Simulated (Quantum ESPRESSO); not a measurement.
## CrPdO2: which magnetic order is lowest

Does CrPdO2 prefer parallel or opposed moments, or none?

Calculated with Quantum ESPRESSO 7.5; PBEsol; plane waves with GBRV 1.5 PBEsol potentials, no spin-orbit coupling.

**Measured values to reproduce.**

“Magnetic structure of the conductive triangular-lattice antiferromagnet PdCrO2” (2014, arxiv:1403.2804) reports for PdCrO2, delafossite, by single-crystal neutron diffraction, magnetic refinement (NaCl-flux-grown single crystal, zero field, 2 K): moment (ordered moment per Cr, 120-degree structure models (3) and (4)) 2.2 μB [model-dependent refined moment; no uncertainty given; coplanar and non-coplanar models …].

This is a report of a sequence of runs, with most program output left out.

### 1. Set-up

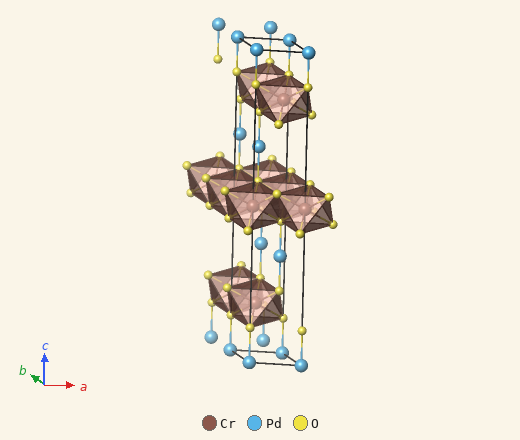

Start, viewed slightly off an axis; chromium brown, palladium blue, oxygen yellow. 1×2×1 cells are drawn. This picture shows the conventional cell, with its axes. Some periodic images of atoms are drawn too.

The cell comes from Materials Project 2023-11-01, a database of computed structures, and need not be the stable phase.

### 2. Run 1, typed as ferro +

The signs are those of the starting moments on the seeded atoms, the atoms that are given a moment.

pw.in

```
&CONTROL
  calculation = 'scf'
  prefix = 'pwscf'
  outdir = './tmp'
  pseudo_dir = './pseudo'
  disk_io = 'nowf'
/
&SYSTEM
  ibrav = 0
  nat = 4
  ntyp = 3
  ecutwfc = 40
  ecutrho = 280
  nbnd = 31
  occupations = 'smearing'
  smearing = 'fd'
  degauss = 0.00367493
  nspin = 2
  starting_magnetization(1) = 0.2143
  starting_magnetization(2) = 0
  starting_magnetization(3) = 0
/
&ELECTRONS
  conv_thr = 8d-09
  electron_maxstep = 150
  mixing_beta = 0.3
/
ATOMIC_SPECIES
Cr     51.9961 cr_pbesol_v1.5.uspp.F.UPF
Pd    106.4200 pd_pbesol_v1.4.uspp.F.UPF
O      15.9990 o_pbesol_v1.2.uspp.F.UPF
CELL_PARAMETERS angstrom
   1.4720562901    0.8498920953    6.0193976397
  -1.4720562901    0.8498920953    6.0193976397
   0.0000000000   -1.6997841907    6.0193976397
ATOMIC_POSITIONS crystal
Cr      0.5000000000    0.5000000000    0.5000000000
Pd      0.0000000000    0.0000000000    0.0000000000
O       0.8886740900    0.8886740900    0.8886740900
O       0.1113259100    0.1113259100    0.1113259100
K_POINTS automatic
8 8 8 0 0 0
```

The run is started by

```
$ OMP_NUM_THREADS=1 mpirun -n 4 pw.x -nk 4 -in pw.in > pw.out
```

Run time: 2.5 min. Hardware: 4 MPI ranks of Arm Neoverse V2, shared host; peak memory 0.59 GiB; 9.9 min of CPU time.

Spin moment in the atom's sphere by atom:

| atom | spin moment in the atom's sphere (μB) |
| --- | --- |
| Cr1 | 2.30 |
| Pd2 | 0.03 |
| O3 | 0.00 |
| O4 | 0.00 |

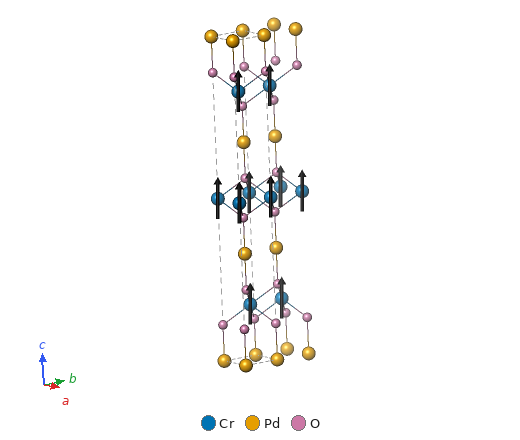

Spin moment in the atom's sphere as arrows, the longest 2.30 μB. Up and down stand for the sign. Arrows give size and sign along the axis of quantisation, drawn up and down the page. 1×2×1 conventional cells are drawn. Some periodic images of atoms are drawn too.

Read from the output:

```
smearing term TS       : 0.01474 eV
magnetization          : 2.848 μB
absolute magnetization : 2.951 μB
final state            : ferromagnetic
```

### 3. Run 2, typed as antiferro q=(0,1/2,1/2) +−

This order needs a doubled cell of 8 atoms. The wavevector q is in fractions of the reciprocal vectors of the crystal's primitive cell, as the cells of these inputs are built from it; moments change sign between cells as cos(2π q·R).

pw.in

```
&CONTROL
  calculation = 'scf'
  prefix = 'pwscf'
  outdir = './tmp'
  pseudo_dir = './pseudo'
  disk_io = 'nowf'
/
&SYSTEM
  ibrav = 0
  nat = 8
  ntyp = 4
  ecutwfc = 40
  ecutrho = 280
  nbnd = 55
  occupations = 'smearing'
  smearing = 'fd'
  degauss = 0.00367493
  nspin = 2
  starting_magnetization(1) = 0.2143
  starting_magnetization(2) = -0.2143
  starting_magnetization(3) = 0
  starting_magnetization(4) = 0
/
&ELECTRONS
  conv_thr = 1.6d-08
  electron_maxstep = 150
  mixing_beta = 0.3
/
ATOMIC_SPECIES
Cr1    51.9961 cr_pbesol_v1.5.uspp.F.UPF
Cr2    51.9961 cr_pbesol_v1.5.uspp.F.UPF
Pd    106.4200 pd_pbesol_v1.4.uspp.F.UPF
O      15.9990 o_pbesol_v1.2.uspp.F.UPF
CELL_PARAMETERS angstrom
   1.4720562901    0.8498920953    6.0193976397
  -2.9441125802    1.6997841906   12.0387952794
  -1.4720562901   -0.8498920954   12.0387952794
ATOMIC_POSITIONS crystal
Cr1     0.5000000000    0.0000000000    0.5000000000
Cr2     0.5000000000    0.5000000000    0.5000000000
Pd      0.0000000000    0.0000000000    0.0000000000
Pd      0.0000000000    0.5000000000    0.0000000000
O       0.8886740900    0.0000000000    0.8886740900
O       0.8886740900    0.5000000000    0.8886740900
O       0.1113259100    0.0000000000    0.1113259100
O       0.1113259100    0.5000000000    0.1113259100
K_POINTS automatic
8 4 8 0 0 0
```

Elapsed: 19 min, on 4 MPI ranks; peak memory 1.9 GiB.

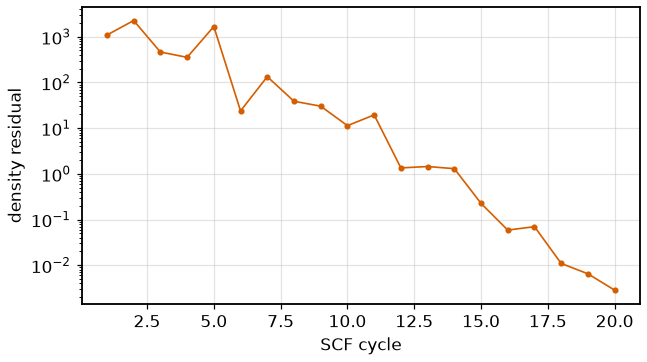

Residual by cycle in this run.

The run was cut off at its time limit.

After 20 cycles the residual stands at 0.0028.

### 4. Run 3 (antiferro q=(0,0,1/2) +−)

The cell is doubled to 8 atoms to hold this order.

pw.in

```
&CONTROL
  calculation = 'scf'
  prefix = 'pwscf'
  outdir = './tmp'
  pseudo_dir = './pseudo'
  disk_io = 'nowf'
/
&SYSTEM
  ibrav = 0
  nat = 8
  ntyp = 4
  ecutwfc = 40
  ecutrho = 280
  nbnd = 55
  occupations = 'smearing'
  smearing = 'fd'
  degauss = 0.00367493
  nspin = 2
  starting_magnetization(1) = 0.2143
  starting_magnetization(2) = -0.2143
  starting_magnetization(3) = 0
  starting_magnetization(4) = 0
/
&ELECTRONS
  conv_thr = 1.6d-08
  electron_maxstep = 150
  mixing_beta = 0.3
/
ATOMIC_SPECIES
Cr1    51.9961 cr_pbesol_v1.5.uspp.F.UPF
Cr2    51.9961 cr_pbesol_v1.5.uspp.F.UPF
Pd    106.4200 pd_pbesol_v1.4.uspp.F.UPF
O      15.9990 o_pbesol_v1.2.uspp.F.UPF
CELL_PARAMETERS angstrom
   1.4720562901    0.8498920953    6.0193976397
  -1.4720562901    0.8498920953    6.0193976397
   0.0000000000   -3.3995683814   12.0387952794
ATOMIC_POSITIONS crystal
Cr1     0.5000000000    0.5000000000    0.2500000000
Cr2     0.5000000000    0.5000000000    0.7500000000
Pd      0.0000000000    0.0000000000    0.0000000000
Pd      0.0000000000    0.0000000000    0.5000000000
O       0.8886740900    0.8886740900    0.4443370450
O       0.8886740900    0.8886740900    0.9443370450
O       0.1113259100    0.1113259100    0.0556629550
O       0.1113259100    0.1113259100    0.5556629550
K_POINTS automatic
8 8 4 0 0 0
```

It took 9.8 min on 4 MPI ranks; peak memory 1.3 GiB; 39 min of CPU time.

Spin moment in the atom's sphere by atom:

```
atom  spin moment in the atom's sphere (μB)
 Cr1                                   2.22
 Cr2                                  -2.22
 Pd3                                   0.00
 Pd4                                   0.00
  O5                                  -0.01
  O6                                   0.01
  O7                                  -0.01
  O8                                   0.01
```

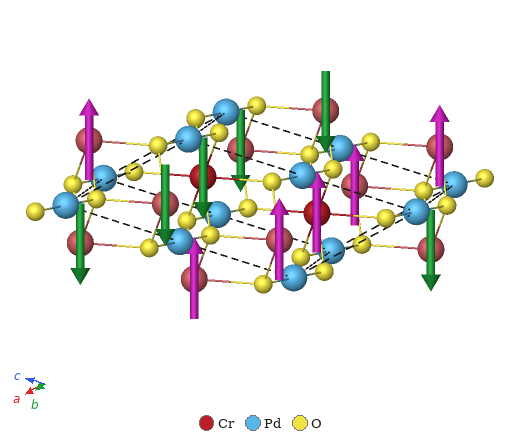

Spin moment in the atom's sphere as arrows, the longest 2.22 μB. Up and down stand for the sign. Arrows give size and sign along the axis of quantisation, drawn up and down the page. The two directions have two colours. Some periodic images of atoms are drawn too.

Read from the output:

| Property | Result |
| --- | --- |
| smearing term TS | 0.02950 eV |
| magnetization | 0 μB |
| absolute magnetization | 5.703 μB |
| final state | antiferromagnetic |

### 5. Run 4 (no spin polarisation)

pw.in

```
&CONTROL
  calculation = 'scf'
  prefix = 'pwscf'
  outdir = './tmp'
  pseudo_dir = './pseudo'
  disk_io = 'nowf'
/
&SYSTEM
  ibrav = 0
  nat = 4
  ntyp = 3
  ecutwfc = 40
  ecutrho = 280
  nbnd = 30
  occupations = 'smearing'
  smearing = 'fd'
  degauss = 0.00367493
/
&ELECTRONS
  conv_thr = 8d-09
  electron_maxstep = 150
  mixing_beta = 0.3
/
ATOMIC_SPECIES
Cr     51.9961 cr_pbesol_v1.5.uspp.F.UPF
Pd    106.4200 pd_pbesol_v1.4.uspp.F.UPF
O      15.9990 o_pbesol_v1.2.uspp.F.UPF
CELL_PARAMETERS angstrom
   1.4720562901    0.8498920953    6.0193976397
  -1.4720562901    0.8498920953    6.0193976397
   0.0000000000   -1.6997841907    6.0193976397
ATOMIC_POSITIONS crystal
Cr      0.5000000000    0.5000000000    0.5000000000
Pd      0.0000000000    0.0000000000    0.0000000000
O       0.8886740900    0.8886740900    0.8886740900
O       0.1113259100    0.1113259100    0.1113259100
K_POINTS automatic
8 8 8 0 0 0
```

It took 77 s on 4 MPI ranks; peak memory 0.43 GiB; 5.2 min of CPU time.

Read from the output:

* smearing term TS: 0.04542 eV
* final state: non-magnetic (no spin polarisation)

### 6. The states side by side

An order is kept where moments of 0.15 μB or more survive with the typed signs; meshes match where a doubled cell samples the same k points as the first cell.

Orders:

```csv
start,final state,typed order kept,energy over the lowest (meV a seeded atom),largest site moment (μB),net moment (μB a cell of the first run),mesh matched,CPU time (s)
ferro +,ferromagnetic,yes,45.67,2.3,2.848,yes,595.4
"antiferro q=(0,0,1/2) +-",antiferromagnetic,yes,0,2.218,0,yes,2354
no spin polarisation,non-magnetic,-,983.9,0,0,yes,309
```

### 7. Outcome

| Quantity | Value |
| --- | --- |
| lowest state found | antiferromagnetic (from antiferro q=(0,0,1/2) +-) |
| largest site moment | 2.22 μB |
| next state with moments | ferromagnetic, 45.7 meV a seeded atom higher |
| state without moments | 984 meV a seeded atom higher |

**Reading.** Forming the moments gains more than four times the spread of the orders, as local moments do. This is the lowest of 3 collinear or spinless starts, no proof of the ground state. 1 further start did not converge. A computed site moment is spin alone and hangs on the region that is counted: the program's spheres do not touch and miss the tail of the moment. Measured moments hold any orbital part as well, and belong to the order of the sample, which need not be the order of this run. No Hubbard term acts here. In such compounds local and semilocal functionals without one often delocalise the d electrons, and can shrink or lose moments and miss the size, sign and order of the couplings. The smearing term is large for its width, so states at the Fermi level are partly filled: at this level the cell is a metal or has a gap of a few widths at most.

Comparison with the measured values:

| quantity | measured | in the sphere |
| --- | --- | --- |
| moment (Cr) (μB) | 2.2 | 2.22 (+0.8 %) |

Measured values from arxiv:1403.2804 (2014).

Verdict: The moment is off by +0.8 %. No cell relaxation is part of this session.

[Logs and program files are shortened in this print: banners, set-up blocks, solver, clock and traceback lines can be left out without a mark of their own.]

[Logs are printed without paths, hosts, clocks, repeated set-up lines and the standing remarks that a program may print on its own settings, such as how far it seeks lower states.]

[Hosts, paths, dates, database ids (printed as entryN), source tags and the programs' standing remarks are cut or masked in the printed files.]

[Where a cell is said to come from a database of computed structures, the database is the Materials Project.]
